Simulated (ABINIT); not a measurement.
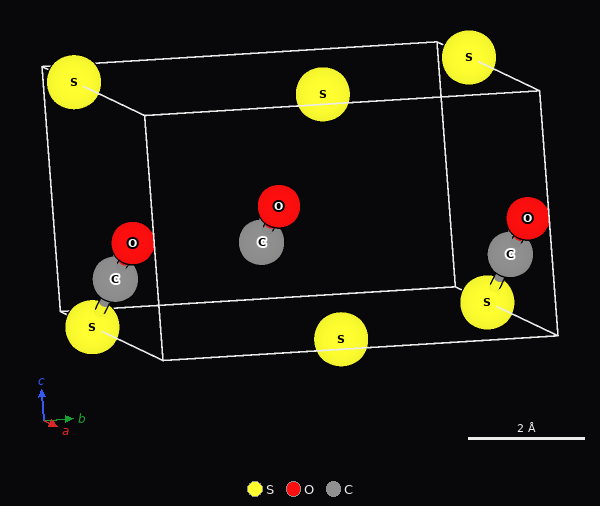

Fig. 1: The input geometry (ball-and-stick view of the cell 2 times as large as that of the calculation, set on its symmetry axes, seen slightly off an axis; bonded neighbours outside the cell are drawn too). An atom can appear more than once, as a periodic image. Near neighbours in the periodic cell (some may lie outside the picture): S has 1 C at 1.56 Å; O has 1 C at 1.18 Å; C has 1 O at 1.18 Å and 1 S at 1.56 Å.

## Dielectric calculation of CSO (part 1 of 3)

- system: CSO (Cm, 3 atoms in the cell)
- method: Kohn-Sham DFT of a periodic cell, PBEsol, PseudoDojo NC SR PBEsol v0.4.1 standard, no spin polarisation (ABINIT 10.8.3)

The structure derives from a Materials Project entry.

### Input
```
ndtset 3

pp_dirpath "./"
pseudos "S.upf, O.upf, C.upf"

acell 4.46375393 4.46375393 4.2449715493 Angstrom
rprim
     0.5826297867    -0.8127376770     0.0000000000
     0.5826297867     0.8127376770     0.0000000000
    -0.2193159575     0.0000000000     0.9756538888
ntypat 3
znucl 16 8 6
natom 3
typat 1 2 3
chkprim 0
chksymtnons 0
tolsym 1.0e-6
xred
   0.3116820000   0.3116820000   0.9985050000
   0.7837420000   0.7837420000   0.4364290000
   0.5803870000   0.5803870000   0.2483450000

ecut 1006.821291 eV

ngkpt 4 4 4
nshiftk 1
shiftk 0.0 0.0 0.0

ixc -116133

nband 8
occopt 1

nstep 80
diemac 6.0

prteig 0
prtebands 0
prtwf 0
prtden 0
prtpot 0

kptopt1 1
tolvrs1 1.0e-15
prtwf1 1

iscf2 -3
rfelfd2 2
rfdir2 1 1 1
getwfk2 1
kptopt2 2
nqpt2 1
qpt2 0.0 0.0 0.0
tolwfr2 1.0e-18
prtwf2 1

rfelfd3 3
rfdir3 1 1 1
getwfk3 1
getddk3 2
kptopt3 2
nqpt3 1
qpt3 0.0 0.0 0.0
tolvrs3 1.0e-8
```

### File mrgddb.in
```
merged_DDB
CSO
2
runo_DS1_DDB
runo_DS3_DDB
```

### File anaddb.abi
```
ddb_filepath "merged_DDB"
output_file "anaddb.abo"
outdata_prefix "ana"
asr 1
chneut 1
dipdip 1
dieflag 2
enunit 0
```

Run on 1 thread of Arm Neoverse V1, 112 GiB of memory available, shared host.

Run as:
```bash
abinit run.abi > log 2>&1
mrgddb < mrgddb.in > mrgddb.log 2>&1
anaddb anaddb.abi > anaddb.log 2>&1
```

### The program's output
```
.Version 10.8.3 of ABINIT
 DATASET    1 : space group Cm (#  8); Bravais mC (1-face-center monocl.)
================================================================================
 Values of the parameters that define the memory need for DATASET  1.
     intxc =       0    ionmov =       0      iscf =       7    lmnmax =       6
     lnmax =       6     mgfft =      48  mpssoang =       3    mqgrid =    3001
     natom =       3  nloc_mem =       1    nspden =       1   nspinor =       1
    nsppol =       1      nsym =       2    n1xccc =    2501    ntypat =       3
    occopt =       1   xclevel =       2
       mpw =        5697          nfft =      103680          nkpt =          24
================================================================================
================================================================================

 DATASET    2 : space group Cm (#  8); Bravais mC (1-face-center monocl.)
================================================================================
 Values of the parameters that define the memory need for DATASET  2 (RF).
     intxc =       0      iscf =      -3    lmnmax =       6     lnmax =       6
     mgfft =      48  mpssoang =       3    mqgrid =    3001     natom =       3
  nloc_mem =       1    nspden =       1   nspinor =       1    nsppol =       1
      nsym =       2    n1xccc =    2501    ntypat =       3    occopt =       1
   xclevel =       2
      nfft =      103680          nkpt =          36
================================================================================
================================================================================

 DATASET    3 : space group Cm (#  8); Bravais mC (1-face-center monocl.)
================================================================================
 Values of the parameters that define the memory need for DATASET  3 (RF).
     intxc =       0      iscf =       7    lmnmax =       6     lnmax =       6
     mgfft =      48  mpssoang =       3    mqgrid =    3001     natom =       3
  nloc_mem =       1    nspden =       1   nspinor =       1    nsppol =       1
      nsym =       2    n1xccc =    2501    ntypat =       3    occopt =       1
   xclevel =       2
      nfft =      103680          nkpt =          36
================================================================================
================================================================================

--------------------------------------------------------------------------------
------------- Echo of variables that govern the present computation ------------
--------------------------------------------------------------------------------
 -outvars: echo values of preprocessed input variables --------
            acell      8.4352724211E+00  8.4352724211E+00  8.0218336404E+00 Bohr
              amu      3.20660000E+01  1.59994000E+01  1.20110000E+01
          chkprim           0
      chksymtnons           0
           diemac      6.00000000E+00
             ecut      3.70000000E+01 Hartree
           getddk1          0
           getddk2          0
           getddk3          2
           getwfk1          0
           getwfk2          1
           getwfk3          1
             iscf1          7
             iscf2         -3
             iscf3          7
              ixc     -116133
           jdtset        1    2    3
           kptopt1          1
           kptopt2          2
           kptopt3          2
         kptrlatt        4    0    0      0    4    0      0    0    4
          kptrlen      3.20873346E+01
            natom           3
            nband1          8
            nband2          8
            nband3          8
           ndtset           3
            ngfft          48      48      45
             nkpt1         24
             nkpt2         36
             nkpt3         36
             nqpt1          0
             nqpt2          1
             nqpt3          1
            nstep          80
             nsym           2
           ntypat           3
        optdriver1          0
        optdriver2          1
        optdriver3          1
           prtden           0
        prtebands           0
           prteig           0
            prtwf1          1
            prtwf2          1
            prtwf3          0
           rfelfd1          0
           rfelfd2          2
           rfelfd3          3
            rprim      5.8262978670E-01 -8.1273767700E-01  0.0000000000E+00
                       5.8262978670E-01  8.1273767700E-01  0.0000000000E+00
                      -2.1931595750E-01  0.0000000000E+00  9.7565388880E-01
          spgroup           8
           tolsym      1.00000000E-06
           tolvrs1     1.00000000E-15
           tolvrs2     0.00000000E+00
           tolvrs3     1.00000000E-08
           tolwfr1     0.00000000E+00
           tolwfr2     1.00000000E-18
           tolwfr3     0.00000000E+00
            typat      1  2  3
           xangst      6.9159455885E-01  1.1412506673E-17  4.1354312735E+00
                       3.6702696841E+00 -1.3146396852E-16  1.8075243842E+00
                       2.7876368028E+00  1.0316357140E-17  1.0285513639E+00
            xcart      1.3069243064E+00  2.1566512023E-17  7.8148325195E+00
                       6.9358045111E+00 -2.4843089593E-16  3.4157260521E+00
                       5.2678700958E+00  1.9495089612E-17  1.9436803842E+00
             xred      3.1168200000E-01  3.1168200000E-01  9.9850500000E-01
                       7.8374200000E-01  7.8374200000E-01  4.3642900000E-01
                       5.8038700000E-01  5.8038700000E-01  2.4834500000E-01
            znucl       16.00000    8.00000    6.00000

================================================================================

 chkinp: Checking input parameters for consistency, jdtset=   1.

 chkinp: Checking input parameters for consistency, jdtset=   2.

 chkinp: Checking input parameters for consistency, jdtset=   3.

================================================================================
== DATASET  1 ==================================================================

--- !DatasetInfo
iteration_state: {dtset: 1, }
dimensions: {natom: 3, nkpt: 24, mband: 8, nsppol: 1, nspinor: 1, nspden: 1, mpw: 5697, }
cutoff_energies: {ecut:  37.0, pawecutdg:  -1.0, }
electrons: {nelect:   1.60000000E+01, charge:   0.00000000E+00, occopt:   1.00000000E+00, tsmear:   1.00000000E-02, }
meta: {optdriver: 0, ionmov: 0, optcell: 0, iscf: 7, paral_kgb: 0, }
...

 Real(R)+Recip(G) space primitive vectors, cartesian coordinates (Bohr,Bohr^-1):
 R(1)=  4.9146410 -6.8556637  0.0000000  G(1)=  0.1017368 -0.0729324  0.0228693
 R(2)=  4.9146410  6.8556637  0.0000000  G(2)=  0.1017368  0.0729324  0.0228693
 R(3)= -1.7593161  0.0000000  7.8265332  G(3)=  0.0000000  0.0000000  0.1277705
 Unit cell volume ucvol=  5.2740073E+02 bohr^3
 Angles (23,13,12)=  9.73413263E+01  9.73413263E+01  1.08728558E+02 degrees

 getcut: wavevector=  0.0000  0.0000  0.0000  ngfft=  48  48  45
         ecut(hartree)=     37.000   => boxcut(ratio)=   2.00316

--- Pseudopotential description ------------------------------------------------
- pspini: atom type   1  psp file is ./S.upf
  16.00000   6.00000  180301                  znucl, zion, pspdat
12 -116133 2 -1 1146                          pspcod,pspxc,lmax,lloc,mmax
     nproj     2     2     2

- pspini: atom type   2  psp file is ./O.upf
   8.00000   6.00000  180301                  znucl, zion, pspdat
12 -116133 2 -1 936                           pspcod,pspxc,lmax,lloc,mmax
     nproj     2     2     1

- pspini: atom type   3  psp file is ./C.upf
   6.00000   4.00000  180301                  znucl, zion, pspdat
12 -116133 1 -1 1248                          pspcod,pspxc,lmax,lloc,mmax
     nproj     2     2     0

   3.08745608E+02                                ecore*ucvol(ha*bohr**3)
--------------------------------------------------------------------------------

================================================================================

--- !BeginCycle
iteration_state: {dtset: 1, }
solver: {iscf: 7, nstep: 80, nline: 4, wfoptalg: 0, }
tolerances: {tolvrs: 1.00E-15, }
...

     iter   Etot(hartree)      deltaE(h)  residm     vres2
 ETOT  1  -33.326572973360    -3.333E+01 1.359E-01 1.659E+02
 ETOT  2  -33.442875687008    -1.163E-01 2.517E-03 2.174E+02
 ETOT  3  -33.472635892060    -2.976E-02 7.547E-04 1.183E+01
 ETOT  4  -33.472404720358     2.312E-04 1.410E-04 1.824E+01
 ETOT  5  -33.475211705124    -2.807E-03 9.693E-05 2.173E+00
 ETOT  6  -33.475539562506    -3.279E-04 1.143E-05 9.492E-02
 ETOT  7  -33.475554981492    -1.542E-05 2.134E-07 1.571E-02
 ETOT  8  -33.475557543234    -2.562E-06 5.920E-08 3.800E-04
 ETOT  9  -33.475557598608    -5.537E-08 1.607E-09 1.392E-05
 ETOT 10  -33.475557599398    -7.902E-10 3.631E-11 2.552E-06
 ETOT 11  -33.475557599643    -2.448E-10 5.505E-12 1.439E-07
 ETOT 12  -33.475557599653    -9.535E-12 6.207E-13 2.673E-08
 ETOT 13  -33.475557599659    -5.862E-12 8.980E-14 3.430E-10
 ETOT 14  -33.475557599657     2.018E-12 3.703E-15 5.437E-11
 ETOT 15  -33.475557599657    -7.816E-14 1.799E-16 2.504E-11
 ETOT 16  -33.475557599656     2.487E-13 7.219E-17 4.648E-13
 ETOT 17  -33.475557599657    -2.771E-13 6.887E-18 6.373E-13
 ETOT 18  -33.475557599658    -1.450E-12 2.729E-18 1.277E-14
 ETOT 19  -33.475557599658     5.826E-13 6.277E-20 2.206E-15
 ETOT 20  -33.475557599657     5.826E-13 4.289E-21 2.686E-16

 At SCF step   20       vres2   =  2.69E-16 < tolvrs=  1.00E-15 =>converged.

 Cartesian components of stress tensor (hartree/bohr^3)
  sigma(1 1)=  4.10160877E-05  sigma(3 2)=  0.00000000E+00
  sigma(2 2)=  1.25400786E-05  sigma(3 1)=  3.47607244E-05
  sigma(3 3)=  3.83335562E-05  sigma(2 1)=  0.00000000E+00

--- !ResultsGS
iteration_state: {dtset: 1, }
comment   : Summary of ground state results
lattice_vectors:
- [  4.9146410,  -6.8556637,   0.0000000, ]
- [  4.9146410,   6.8556637,   0.0000000, ]
- [ -1.7593161,   0.0000000,   7.8265332, ]
lattice_lengths: [   8.43527,    8.43527,    8.02183, ]
lattice_angles: [ 97.341,  97.341, 108.729, ] # degrees, (23, 13, 12)
lattice_volume:   5.2740073E+02
convergence: {deltae:  5.826E-13, res2:  2.686E-16, residm:  4.289E-21, diffor: null, }
etotal    :  -3.34755576E+01
entropy   :   0.00000000E+00
fermie    :  -1.06699529E-01
cartesian_stress_tensor: # hartree/bohr^3
- [  4.10160877E-05,   0.00000000E+00,   3.47607244E-05, ]
- [  0.00000000E+00,   1.25400786E-05,   0.00000000E+00, ]
- [  3.47607244E-05,   0.00000000E+00,   3.83335562E-05, ]
pressure_GPa:  -9.0116E-01
xred      :
- [  3.1168E-01,   3.1168E-01,   9.9850E-01,  S]
- [  7.8374E-01,   7.8374E-01,   4.3643E-01,  O]
- [  5.8039E-01,   5.8039E-01,   2.4834E-01,  C]
cartesian_forces: # hartree/bohr
- [ -1.38080695E-03,   5.85783714E-20,  -1.29785780E-03, ]
- [ -1.43788543E-02,  -3.48696354E-19,  -1.24242692E-02, ]
- [  1.57596613E-02,   2.90117982E-19,   1.37221270E-02, ]
force_length_stats: {min:   1.89500995E-03, max:   2.08964996E-02, mean:   1.39315024E-02, }
...

 Integrated electronic density in atomic spheres:
 ------------------------------------------------
 Atom  Sphere_radius  Integrated_density
    1        2.00000          4.03656346
    2        2.00000          6.51074752
    3        2.00000          5.06641258
================================================================================

 ----iterations are completed or convergence reached----

 Mean square residual over all n,k,spin=   23.310E-22; max=  42.893E-22
 reduced coordinates (array xred) for    3 atoms
       0.311682000000      0.311682000000      0.998505000000
       0.783742000000      0.783742000000      0.436429000000
       0.580387000000      0.580387000000      0.248345000000
 rms dE/dt=  6.1156E-02; max dE/dt=  7.1892E-02; dE/dt below (all hartree)
    1       0.006759825595      0.006759825595      0.007678872753
    2       0.070640561753      0.070640561753      0.071892426765
    3      -0.077479421759     -0.077479421759     -0.079720034869

 cartesian coordinates (angstrom) at end:
    1      0.69159455885191     0.00000000000000     4.13543127353502
    2      3.67026968406352    -0.00000000000000     1.80752438423204
    3      2.78763680279611     0.00000000000000     1.02855136391511

 cartesian forces (hartree/bohr) at end:
    1     -0.00138080694774     0.00000000000000    -0.00129785779871
    2     -0.01437885431844    -0.00000000000000    -0.01242426923506
    3      0.01575966126618     0.00000000000000     0.01372212703377
 frms,max,avg= 9.4361520E-03 1.5759661E-02   5.360E-06  0.000E+00  7.540E-06 h/b

 cartesian forces (eV/Angstrom) at end:
    1     -0.07100394808658     0.00000000000000    -0.06673853134525
    2     -0.73939041749665    -0.00000000000000    -0.63888161138247
    3      0.81039436558323     0.00000000000000     0.70562014272772
 frms,max,avg= 4.8522644E-01 8.1039437E-01   2.756E-04  0.000E+00  3.877E-04 e/A
 length scales=  8.435272421145  8.435272421145  8.021833640447 bohr
              =  4.463753930000  4.463753930000  4.244971549300 angstroms
 Fermi (or HOMO) energy (hartree) =  -0.10670   Average Vxc (hartree)=  -0.24678
 Eigenvalues (hartree) for nkpt=  24  k points:
 kpt#   1, nband=  8, wtk=  0.01563, kpt=  0.0000  0.0000  0.0000 (reduced coord)
  -0.87910   -0.59623   -0.34369   -0.26024   -0.25776   -0.25304   -0.11318   -0.10905
 prteigrs : prtvol=0 or 1, do not print more k-points.

--- !EnergyTerms
iteration_state     : {dtset: 1, }
comment             : Components of total free energy in Hartree
kinetic             :  1.86998199964249E+01
hartree             :  1.33284310135565E+01
xc                  : -9.22475387676062E+00
Ewald energy        : -1.56141356453219E+01
psp_core            :  5.85409893629375E-01
local_psp           : -4.00223395018557E+01
non_local_psp       : -1.22798947932937E+00
total_energy        : -3.34755575996569E+01
total_energy_eV     : -9.10916327643849E+02
band_energy         : -5.66979505647375E+00
...

 Cartesian components of stress tensor (hartree/bohr^3)
  sigma(1 1)=  4.10160877E-05  sigma(3 2)=  0.00000000E+00
  sigma(2 2)=  1.25400786E-05  sigma(3 1)=  3.47607244E-05
  sigma(3 3)=  3.83335562E-05  sigma(2 1)=  0.00000000E+00

-Cartesian components of stress tensor (GPa)         [Pressure= -9.0116E-01 GPa]
- sigma(1 1)=  1.20673496E+00  sigma(3 2)=  0.00000000E+00
- sigma(2 2)=  3.68941850E-01  sigma(3 1)=  1.02269582E+00
- sigma(3 3)=  1.12781216E+00  sigma(2 1)=  0.00000000E+00

================================================================================
== DATASET  2 ==================================================================

--- !DatasetInfo
iteration_state: {dtset: 2, }
dimensions: {natom: 3, nkpt: 36, mband: 8, nsppol: 1, nspinor: 1, nspden: 1, mpw: 5697, }
cutoff_energies: {ecut:  37.0, pawecutdg:  -1.0, }
electrons: {nelect:   1.60000000E+01, charge:   0.00000000E+00, occopt:   1.00000000E+00, tsmear:   1.00000000E-02, }
meta: {optdriver: 1, rfelfd: 2, }
...

 mkfilename : getwfk/=0, take file _WFK from output of DATASET   1.

 Real(R)+Recip(G) space primitive vectors, cartesian coordinates (Bohr,Bohr^-1):
 R(1)=  4.9146410 -6.8556637  0.0000000  G(1)=  0.1017368 -0.0729324  0.0228693
 R(2)=  4.9146410  6.8556637  0.0000000  G(2)=  0.1017368  0.0729324  0.0228693
 R(3)= -1.7593161  0.0000000  7.8265332  G(3)=  0.0000000  0.0000000  0.1277705
 Unit cell volume ucvol=  5.2740073E+02 bohr^3
 Angles (23,13,12)=  9.73413263E+01  9.73413263E+01  1.08728558E+02 degrees
 setup1 : take into account q-point for computing boxcut.

 getcut: wavevector=  0.0000  0.0000  0.0000  ngfft=  48  48  45
         ecut(hartree)=     37.000   => boxcut(ratio)=   2.00316
--------------------------------------------------------------------------------

 ==>  initialize data related to q vector <==

 The list of irreducible perturbations for this q vector is:
    1)    idir= 1    ipert=   4
    2)    idir= 2    ipert=   4
    3)    idir= 3    ipert=   4

================================================================================
```
